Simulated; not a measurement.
# BaPbO3: the cell at several levels of theory

How does the equilibrium cell of BaPbO3 in the database structure depend on the functional? It is relaxed with PBE and r2SCAN.

Code: an electronic-structure code. PAW datasets, plane waves, zero pressure. Calculated at 0 K for a non-magnetic cell.

### Step 1. The cell

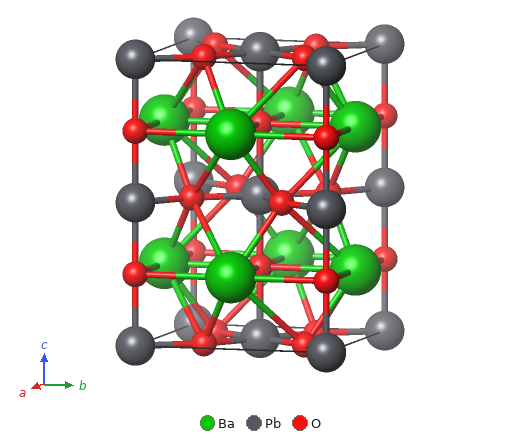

The cell seen slightly off an axis (barium green, lead dark grey, oxygen red). The conventional cell is drawn.

As a file:

```xyz
10
Lattice="-3.0192 3.0192 4.3619 3.0192 -3.0192 4.3619 3.0192 3.0192 -4.3619" Properties=species:S:1:pos:R:3 pbc="T T T"
Ba    3.0192    0.0000    2.1809
Ba    0.0000    3.0192    2.1809
Pb    0.0000    0.0000    0.0000
Pb    0.0000    0.0000    4.3619
O     1.2295    4.2487    0.0000
O     1.7897    1.2295    0.0000
O     1.2295    1.7897    4.3619
O     1.7897   -1.2295    4.3619
O     0.0000    0.0000    6.5428
O     0.0000    0.0000    2.1809
```

### Step 2. PBE: cell and atoms

File input.yaml:

```yaml
crystal:
  lattice:
    - [-3.0192178738, 3.0192178738, 4.3618520332]
    - [3.0192178738, -3.0192178738, 4.3618520332]
    - [3.0192178738, 3.0192178738, -4.3618520332]
  atoms:
    - { symbol: Ba, position: [0.25, 0.75, 0.5] }
    - { symbol: Ba, position: [0.75, 0.25, 0.5] }
    - { symbol: Pb, position: [0.0, 0.0, 0.0] }
    - { symbol: Pb, position: [0.5, 0.5, 0.0] }
    - { symbol: O, position: [0.70360943, 0.20360943, 0.90721886] }
    - { symbol: O, position: [0.20360943, 0.29639057, 0.5] }
    - { symbol: O, position: [0.79639057, 0.70360943, 0.5] }
    - { symbol: O, position: [0.29639057, 0.79639057, 0.09278114] }
    - { symbol: O, position: [0.75, 0.75, 0.0] }
    - { symbol: O, position: [0.25, 0.25, 0.0] }
kpoints:
  mp_grid: { grid: [6, 6, 6] }
hamiltonian:
  xc: pbe
scf:
  occupations: { method: fermi_dirac, width: 0.02 }
relax:
  f_tol: 0.005
  cell: {}
```

On the command line:

```console
$ dft run input.yaml --threads 4 --pin off --max-ram 6451MiB --backend cpu --events-out ev --progress --plain --runs-dir out
```

Log:

```text
Warning: RAYON_NUM_THREADS=4 ignored (pool sized by the plan → 4); use --threads N
Engine: dft, aarch64-unknown-linux-gnu
Pseudopotentials: kind: paw
Pseudopotential: Ba, paw, valence charge 10, recommended cutoff 420 eV (normal), Ba.paw
Pseudopotential: Pb, paw, valence charge 14, recommended cutoff 420 eV (normal), Pb.paw
Pseudopotential: O, paw, valence charge 6, recommended cutoff 420 eV (normal), O.paw
Functional definition: PBE
  parameter kappa = 0.804
  parameter beta = 0.06672455060314922
  exchange = pbe_x(kappa = kappa, mu = beta*pi^2/3)
  correlation = pbe_c(beta = beta)
Crystal: 10 atoms, lattice volume = 159.045 Å³
Basis set: ecut = 420 eV, 3103 PW (Γ), exchange–correlation on 90×90×90 points (8 copies of the dense FFT grid, shifted against one another)
Bands: 52, of which v1, the nominal top of the filled ones, is band 42 counted from 1 (41 counted from 0)
Symmetry: 16 space group operations
Space group: I4/mcm (ITA 140), of the structure as read, at distance tolerance 5.4e-5 Å
k-points: 30 of 216
Non-local potential: Ba, projectors of the file, l = 0: 3, l = 1: 2, l = 2: 2, l = 3: 2
Non-local potential: Pb, projectors of the file, l = 0: 2, l = 1: 2, l = 2: 2, l = 3: 2
Non-local potential: O, projectors of the file, l = 0: 2, l = 1: 2, l = 2: 1
PAW form: soft (Blöchl's): semilocal exchange-correlation on the pseudo side does not see the compensation charge
PAW one-centre angular grid: Ba, 194 points (default); XC on 64 Gauss nodes
PAW one-centre angular grid: Pb, 590 points (default); XC on 64 Gauss nodes
PAW one-centre angular grid: O, 110 points (default); XC on 64 Gauss nodes
Initial density: superposition of atomic densities (neutral atoms: chi_scale 0, normalization atom), corrected by the library's trained network
Initial wavefunctions: pseudopotential atomic-orbital guess
Functional: x = pbe(κ = 0.804, μ = 0.2195149727645171), c = pbe(β = 0.06672455060314922)
SCF iter   1: F=—  HF=-39118.406004 eV  |F-HF|=—  |Δ(HF+E_count)|=         —  Δρ=3.35e-3  dr2=1.86e-2  ethr=1.77e-3  ⟨swp⟩=10.5  Hψ=8423  notcnv=0  defer=9
preconditioner: auto → Resta (q_TF=auto, 2.453 Å⁻¹)  ε∞=4.0  [insulator: Δε(μ)=0.074 eV  Ē_g=15.623 eV  σ=0.020 eV  W_gap=0.72  n_scr=50 (ndim 8)  ℏωp=27.0 eV  f_vac=0.001  D(μ)=0.13/eV (n_scr^D=0)  ε∞_Penn≈4.0]
SCF iter   2: F=—  HF=-39118.401974 eV  |F-HF|=—  |Δ(HF+E_count)|=   4.03e-3  Δρ=1.19e-3  dr2=3.15e-3  ethr=2.21e-5  ⟨swp⟩=3.1  Hψ=2822  notcnv=0  defer=116
SCF iter   3: F=—  HF=-39118.401682 eV  |F-HF|=—  |Δ(HF+E_count)|=   2.92e-4  Δρ=3.80e-4  dr2=2.86e-4  ethr=3.75e-6  ⟨swp⟩=2.0  Hψ=1948  notcnv=0  defer=116
SCF iter   4: F=—  HF=-39118.401637 eV  |F-HF|=—  |Δ(HF+E_count)|=   4.53e-5  Δρ=1.18e-4  dr2=3.92e-5  ethr=3.40e-7  ⟨swp⟩=2.0  Hψ=1957  notcnv=0  defer=116
SCF iter   5: F=—  HF=-39118.401754 eV  |F-HF|=—  |Δ(HF+E_count)|=   1.17e-4  Δρ=3.52e-5  dr2=2.05e-6  ethr=4.67e-8  ⟨swp⟩=2.7  Hψ=2823  notcnv=0  defer=116
SCF iter   6: F=—  HF=-39118.401755 eV  |F-HF|=—  |Δ(HF+E_count)|=   8.04e-7  Δρ=8.62e-6  dr2=1.29e-7  ethr=2.44e-9  ⟨swp⟩=2.1  Hψ=2304  notcnv=0  defer=116
SCF iter   7: F=-39118.401755 eV  HF=-39118.401755 eV  |F-HF|=3.34e-9  |Δ(HF+E_count)|=   6.95e-8  Δρ=1.73e-6  dr2=4.51e-9  ethr=1.19e-10  ⟨swp⟩=5.2  Hψ=6080  notcnv=0
SCF 1 converged in 7 iterations: F = -39118.401755 eV  dr2 = 4.51e-9
relax step   1: F+E_penalty+E_count = -39118.40175480 eV  Δ(F+E_penalty+E_count) = +0.000e0 eV  max|allowed force component| = 1.107e-1 eV/Å  Δτ_max = 0.0000 Å  P = +3.141 GPa  Ω = 159.045 Å³  (7 SCF iters, dr2 threshold 1.00e-7 eV, accepted)
Crystal: 10 atoms, lattice volume = 165.066 Å³
Basis set: ecut = 420 eV, 3231 PW (Γ), exchange–correlation on 90×90×90 points (8 copies of the dense FFT grid, shifted against one another)
Initial density: handed on by an earlier stage of this run
Initial wavefunctions: those handed on with the density
iter 1 solved again at ethr=4.67e-5 eV; its pass at ethr=3.10e-3 eV (dr2=3.92e-2 eV) is discarded
SCF iter   1: F=—  HF=-39118.444158 eV  |F-HF|=—  |Δ(HF+E_count)|=         —  Δρ=5.79e-3  dr2=3.70e-2  ethr=4.67e-5  ⟨swp⟩=4.2  Hψ=8322  notcnv=0
preconditioner: auto → Resta (q_TF=auto, 2.438 Å⁻¹)  ε∞=3.9  [insulator: Δε(μ)=0.288 eV  Ē_g=15.438 eV  σ=0.020 eV  W_gap=0.73  n_scr=50 (ndim 8)  ℏωp=26.5 eV  f_vac=0.003  D(μ)=0.40/eV (n_scr^D=0)  ε∞_Penn≈3.9]
SCF iter   2: F=—  HF=-39118.436964 eV  |F-HF|=—  |Δ(HF+E_count)|=   7.19e-3  Δρ=2.38e-3  dr2=6.63e-3  ethr=4.40e-5  ⟨swp⟩=2.5  Hψ=2360  notcnv=0
SCF iter   3: F=—  HF=-39118.435818 eV  |F-HF|=—  |Δ(HF+E_count)|=   1.15e-3  Δρ=5.59e-4  dr2=5.76e-4  ethr=7.89e-6  ⟨swp⟩=3.1  Hψ=2418  notcnv=0
SCF iter   4: F=—  HF=-39118.435861 eV  |F-HF|=—  |Δ(HF+E_count)|=   4.21e-5  Δρ=9.37e-5  dr2=1.51e-5  ethr=6.86e-7  ⟨swp⟩=2.7  Hψ=2762  notcnv=0
SCF iter   5: F=—  HF=-39118.435861 eV  |F-HF|=—  |Δ(HF+E_count)|=   5.78e-7  Δρ=2.67e-5  dr2=1.16e-6  ethr=1.79e-8  ⟨swp⟩=2.4  Hψ=2870  notcnv=0
SCF iter   6: F=-39118.435861 eV  HF=-39118.435861 eV  |F-HF|=1.64e-9  |Δ(HF+E_count)|=   1.52e-8  Δρ=6.18e-6  dr2=6.95e-8  ethr=1.19e-9  ⟨swp⟩=5.2  Hψ=6057  notcnv=0
SCF 2 converged in 6 iterations: F = -39118.435861 eV  dr2 = 6.95e-8
relax step   2: F+E_penalty+E_count = -39118.43586119 eV  Δ(F+E_penalty+E_count) = -3.411e-2 eV  max|allowed force component| = 6.835e-2 eV/Å  Δτ_max = 0.0282 Å  P = -1.026 GPa  Ω = 165.066 Å³  energy of the carried Pulay correction = -1.716e-2 eV  (6 SCF iters, dr2 threshold 1.00e-6 eV, accepted)
Crystal: 10 atoms, lattice volume = 163.250 Å³
Basis set: ecut = 420 eV, 3191 PW (Γ), exchange–correlation on 90×90×90 points (8 copies of the dense FFT grid, shifted against one another)
iter 1 solved again at ethr=4.35e-5 eV; its pass at ethr=3.10e-3 eV (dr2=3.66e-2 eV) is discarded
SCF iter   1: F=—  HF=-39118.457033 eV  |F-HF|=—  |Δ(HF+E_count)|=         —  Δρ=8.34e-3  dr2=3.69e-2  ethr=4.35e-5  ⟨swp⟩=4.8  Hψ=8322  notcnv=0
preconditioner: auto → Kerker (q_TF=auto, 2.442 Å⁻¹)  [metal: Δε(μ)=0.031 eV  Ē_g=15.447 eV  σ=0.020 eV  W_gap=0.33  n_scr=50 (ndim 8)  ℏωp=26.6 eV  f_vac=0.001  D(μ)=0.32/eV (n_scr^D=0)]
SCF iter   2: F=—  HF=-39118.454560 eV  |F-HF|=—  |Δ(HF+E_count)|=   2.47e-3  Δρ=4.31e-3  dr2=1.31e-2  ethr=4.35e-5  ⟨swp⟩=2.8  Hψ=1978  notcnv=0
SCF iter   3: F=—  HF=-39118.454120 eV  |F-HF|=—  |Δ(HF+E_count)|=   4.39e-4  Δρ=7.53e-4  dr2=1.67e-3  ethr=1.56e-5  ⟨swp⟩=3.8  Hψ=2709  notcnv=0  defer=2
SCF iter   4: F=—  HF=-39118.453929 eV  |F-HF|=—  |Δ(HF+E_count)|=   1.92e-4  Δρ=3.93e-4  dr2=2.26e-4  ethr=1.99e-6  ⟨swp⟩=2.4  Hψ=2753  notcnv=0  defer=2
SCF iter   5: F=—  HF=-39118.454023 eV  |F-HF|=—  |Δ(HF+E_count)|=   9.45e-5  Δρ=1.86e-4  dr2=4.63e-5  ethr=2.70e-7  ⟨swp⟩=2.0  Hψ=2645  notcnv=0  defer=2
SCF iter   6: F=—  HF=-39118.454014 eV  |F-HF|=—  |Δ(HF+E_count)|=   9.24e-6  Δρ=4.76e-5  dr2=4.50e-6  ethr=5.51e-8  ⟨swp⟩=2.0  Hψ=2001  notcnv=0  defer=2
SCF iter   7: F=-39118.454013 eV  HF=-39118.454013 eV  |F-HF|=1.32e-7  |Δ(HF+E_count)|=   1.30e-6  Δρ=9.49e-6  dr2=3.55e-7  ethr=1.19e-9  ⟨swp⟩=5.8  Hψ=6723  notcnv=0
SCF 3 converged in 7 iterations: F = -39118.454013 eV  dr2 = 3.55e-7
relax step   3: F+E_penalty+E_count = -39118.45401251 eV  Δ(F+E_penalty+E_count) = -1.815e-2 eV  max|allowed force component| = 4.360e-2 eV/Å  Δτ_max = 0.0772 Å  P = +0.024 GPa  Ω = 163.250 Å³  energy of the carried Pulay correction = -1.205e-2 eV  (7 SCF iters, dr2 threshold 1.00e-6 eV, accepted)
[... 11 lines left out ...]
relax step   4: F+E_penalty+E_count = -39118.45661161 eV  Δ(F+E_penalty+E_count) = -2.599e-3 eV  max|allowed force component| = 4.536e-3 eV/Å  Δτ_max = 0.0284 Å  P = -0.012 GPa  Ω = 163.355 Å³  energy of the carried Pulay correction = -1.235e-2 eV  (7 SCF iters, dr2 threshold 1.19e-7 eV, accepted)
[... 11 lines left out ...]
relax step   5: F+E_penalty+E_count = -39118.47098251 eV  Δ(F+E_penalty+E_count) = -1.437e-2 eV  max|allowed force component| = 4.538e-3 eV/Å  Δτ_max = 0.0000 Å  P = +0.141 GPa  Ω = 163.355 Å³  stress off target by 1.97e-1 GPa  SCF on the basis re-selected at this cell (its energy is not comparable with the rows above)  (6 SCF iters)
[... 12 lines left out ...]
relax step   6: F+E_penalty+E_count = -39118.47050564 eV  Δ(F+E_penalty+E_count) = +4.769e-4 eV  max|allowed force component| = 6.020e-4 eV/Å  Δτ_max = 0.0036 Å  P = -0.006 GPa  Ω = 163.579 Å³  energy of the carried Pulay correction = -6.407e-4 eV  (6 SCF iters, dr2 threshold 9.70e-8 eV, accepted)
iter 1 solved again at ethr=4.77e-7 eV; its pass at ethr=3.10e-3 eV (dr2=4.00e-4 eV) is discarded
SCF iter   1: F=—  HF=-39118.470950 eV  |F-HF|=—  |Δ(HF+E_count)|=         —  Δρ=3.26e-5  dr2=5.66e-8  ethr=4.77e-7  ⟨swp⟩=4.6  Hψ=12954  notcnv=0
eigensolver tolerance schedule: the retry pair's looser diagonalisation over-reported the residual by 7070.68 of it (diagonalisation noise at an unbounded share of the residual, at the tolerance the schedule requests for it); recorded, not acted on — ethr = c·dr2/N_el stays at c = 1.0e-1
preconditioner: auto → Kerker (q_TF=auto, 2.441 Å⁻¹)  [metal: Δε(μ)=0.036 eV  Ē_g=15.463 eV  σ=0.020 eV  W_gap=0.37  n_scr=50 (ndim 8)  ℏωp=26.6 eV  f_vac=0.002  D(μ)=0.33/eV (n_scr^D=0)]
SCF iter   2: F=—  HF=-39118.471091 eV  |F-HF|=—  |Δ(HF+E_count)|=   1.41e-4  Δρ=1.65e-5  dr2=1.44e-8  ethr=6.74e-11  ⟨swp⟩=3.9  Hψ=4280  notcnv=0
SCF iter   3: F=—  HF=-39118.471097 eV  |F-HF|=—  |Δ(HF+E_count)|=   5.62e-6  Δρ=1.24e-6  dr2=8.87e-10  ethr=1.72e-11  ⟨swp⟩=2.0  Hψ=2646  notcnv=0
SCF iter   4: F=—  HF=-39118.471097 eV  |F-HF|=—  |Δ(HF+E_count)|=   1.55e-8  Δρ=3.58e-7  dr2=1.06e-10  ethr=1.06e-12  ⟨swp⟩=2.0  Hψ=2043  notcnv=0
iter 5 did not close the SCF: its close was put off for the readings that it lacked (scf_convergence_deferred on its scf_iter line)
SCF iter   5: F=-39118.471097 eV  HF=-39118.471097 eV  |F-HF|=6.55e-11  |Δ(HF+E_count)|=   1.33e-9  Δρ=1.16e-7  dr2=3.16e-11  ethr=1.00e-12  ⟨swp⟩=1.0  Hψ=1560  notcnv=0
iter 6 did not close the SCF: its close was put off for the readings that it lacked (scf_convergence_deferred on its scf_iter line)
SCF iter   6: F=-39118.471097 eV  HF=-39118.471097 eV  |F-HF|=1.46e-11  |Δ(HF+E_count)|=  5.09e-11  Δρ=4.85e-8  dr2=3.75e-12  ethr=1.00e-12  ⟨swp⟩=1.0  Hψ=1560  notcnv=0
iter 7 did not close the SCF: its close was put off for the readings that it lacked (scf_convergence_deferred on its scf_iter line)
SCF iter   7: F=-39118.471097 eV  HF=-39118.471097 eV  |F-HF|=1.46e-11  |Δ(HF+E_count)|=  1.46e-11  Δρ=1.52e-8  dr2=3.66e-13  ethr=1.00e-12  ⟨swp⟩=1.0  Hψ=1560  notcnv=0
iter 8 did not close the SCF: its close was put off for the readings that it lacked (scf_convergence_deferred on its scf_iter line)
SCF iter   8: F=-39118.471097 eV  HF=-39118.471097 eV  |F-HF|=7.28e-12  |Δ(HF+E_count)|=  1.46e-11  Δρ=5.24e-9  dr2=4.09e-14  ethr=1.00e-12  ⟨swp⟩=1.1  Hψ=1563  notcnv=0
SCF iter   9: F=-39118.471097 eV  HF=-39118.471097 eV  |F-HF|=0.00e0  |Δ(HF+E_count)|=    0.00e0  Δρ=2.00e-9  dr2=8.73e-15  ethr=1.00e-12  ⟨swp⟩=2.0  Hψ=4153  notcnv=0
SCF 7 converged in 9 iterations: F = -39118.471097 eV  dr2 = 8.73e-15
relax step   7: F+E_penalty+E_count = -39118.47109661 eV  Δ(F+E_penalty+E_count) = -5.910e-4 eV  max|allowed force component| = 6.064e-4 eV/Å  Δτ_max = 0.0000 Å  P = -0.003 GPa  Ω = 163.579 Å³  stress off target by 2.40e-2 GPa  SCF on the basis re-selected at this cell (its energy is not comparable with the rows above)  (9 SCF iters)
basis re-selected at this cell: Δ(F+E_penalty+E_count) = -5.910e-4 eV, ΔP = +0.003 GPa vs the last step (what re-selecting the basis moved, of the pressure what is left beyond the Pulay correction that the steps carried, after the strain that the cell walked since its last selection, with what the two solves' SCF thresholds leave and, on support functions, any second-order correction that the steps lacked; it is no measure of the basis error at this ecutwfc). This SCF's stress stands 2.40e-2 GPa from its target on what of the cell is left free (relax.cell.stress_tol is 5.00e-2 GPa) and its largest allowed force component is 6.06e-4 eV/Å (relax.f_tol is 5.00e-3 eV/Å): within both
SCF converged after 9 iterations
Free energy (F): -39118.471097 eV
Harris-Foulkes:  -39118.471097 eV  (|F-HF|=0.00e0)
Internal energy: -39118.470521 eV  (E = F + TS)
E sigma→0 (E₀):  -39118.470809 eV
Entropy (-TS):   -0.000575 eV (-0.058 meV/atom)
Fermi energy:    8.480398 eV
--- Per-component energies (eV) ---
  E_band       = -72.596662
  E_kinetic    = 1966.615555
  E_local      = -4698.212826  (includes V_loc(G=0)·N_el)
  E_nonlocal   = 1112.267510
  E_hartree    = 1815.101357
  E_xc         = -1214.935795
  E_vxc        = -1095.490980  (∫ρ·V_xc dr)
  E_paw        = -32231.753154  (= ΣΔE_a)
  E_vpaw       = -987.992878  (= ΣTr[D̂ρ^β])
  E_aug_tail   = 0.014240  (compensation charges beyond the density's cutoff)
  E_ewald      = -5867.567408
  E_smearing   = -0.000575  (= −TS)
  E_closure    = 0.000000  (closes the sum)
  Σ components = -39118.471097   (vs F -39118.471097, Δ=0.00e0)
--- Forces (eV/Å), atoms counted from 1 ---
  atom   1  Ba    -0.00000000     0.00000000     0.00000000
  atom   2  Ba     0.00000000    -0.00000000     0.00000000
  atom   3  Pb     0.00000000     0.00000000     0.00000000
  atom   4  Pb     0.00000000    -0.00000000     0.00000000
  atom   5  O      0.00060641     0.00060641     0.00000000
  atom   6  O     -0.00060641     0.00060641    -0.00000000
  atom   7  O      0.00060641    -0.00060641    -0.00000000
  atom   8  O     -0.00060641    -0.00060641     0.00000000
  atom   9  O      0.00000000     0.00000000     0.00000000
  atom  10  O      0.00000000     0.00000000     0.00000000
  max |Σ_I F_I| component: 8.67e-19 eV/Å
--- Stress (GPa, compression-positive) ---
       -0.016149       0.000000       0.000000
        0.000000      -0.016149       0.000000
        0.000000      -0.000000       0.024012
  P = ⅓ Tr σ = -0.0028 GPa (-0.028 kbar)
--- Relaxed structure (5 steps of the walk, 5 accepted, 2 SCFs on fresh bases) ---
  F+E_penalty+E_count = -39118.47109661 eV   max|allowed force component| = 6.064e-4 eV/Å   (the final SCF, on the basis selected at the relaxed cell)
  cell:  # Å, volume = 163.5793 Å³
    - [-3.040703551900066, 3.040703551900066, 4.423032728364107]
    - [3.040703551900066, -3.040703551900066, 4.423032728364107]
    - [3.040703551900066, 3.040703551900066, -4.423032728364107]
  atoms:
    - { symbol: Ba, position: [0.25000000000000006, 0.75, 0.5] }
    - { symbol: Ba, position: [0.75, 0.25000000000000006, 0.5] }
    - { symbol: Pb, position: [-1.6518615753808627e-19, -1.149121095917115e-19, -2.8009826712979793e-19] }
    - { symbol: Pb, position: [0.5, 0.5, -2.800982671297986e-19] }
    - { symbol: O, position: [0.6941812227797297, 0.19418122277972985, 0.8883624455594595] }
    - { symbol: O, position: [0.1941812227797298, 0.30581877722027034, 0.5000000000000001] }
    - { symbol: O, position: [0.8058187772202703, 0.6941812227797297, 0.5000000000000001] }
    - { symbol: O, position: [0.3058187772202702, 0.8058187772202703, 0.11163755444054049] }
    - { symbol: O, position: [0.75, 0.75, -2.8009826712979894e-19] }
    - { symbol: O, position: [0.25, 0.25, -2.800982671297986e-19] }
```

Wall time 30 s (4 threads of Arm Neoverse V1, shared host); peak memory 0.68 GiB.

Ionic steps:

```tsv
step	energy change (meV/atom)	largest force (eV/Å)	pressure (GPa)	volume (Å³/atom)
1	0.0	0.1107	3.14	15.904
2	-3.4	0.0684	-1.03	16.507
3	-5.2	0.0436	0.02	16.325
4	-5.5	0.0045	-0.01	16.335
5	-6.9	0.0045	0.14	16.335
6	-6.9	0.0006	-0.01	16.358
7	-6.9	0.0006	0.00	16.358
```

Steps 5, 7 solve the same cell on a plane-wave basis chosen anew, so the energy can jump there without a move.

The table lists every geometry solved, with passes on a fresh basis, whose energies don't compare exactly with the rows above.

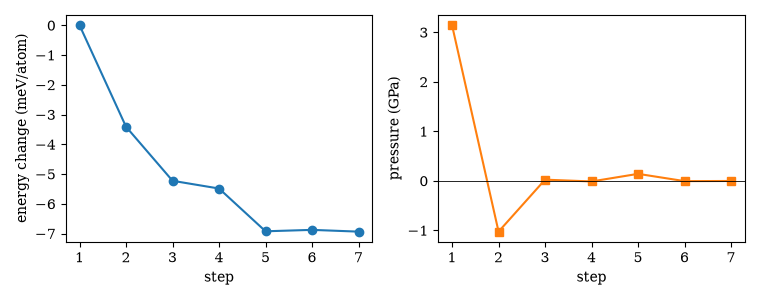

Energy (left) and pressure (right) by step.

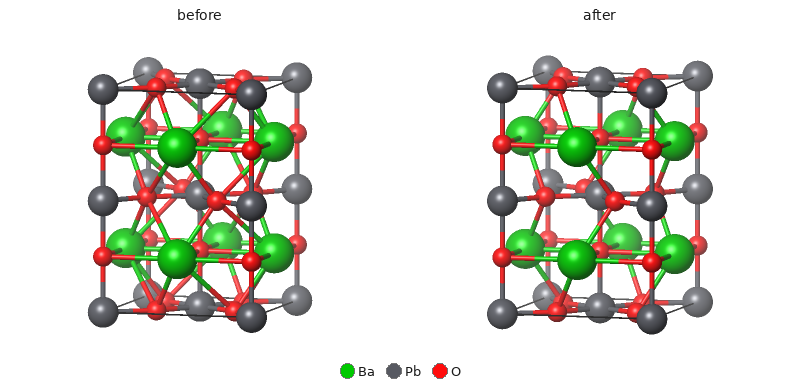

Before and after, at one scale.

```
                       before   after   change
                a (Å)   6.038   6.081  +0.71 %
                c (Å)   8.724   8.846  +1.40 %
     volume (Å³/atom)  15.904  16.358  +2.85 %
shortest distance (Å)   2.171   2.203  +1.46 %
          space group  I4/mcm  I4/mcm     same
```

(Part 1 of 2 ends here.)
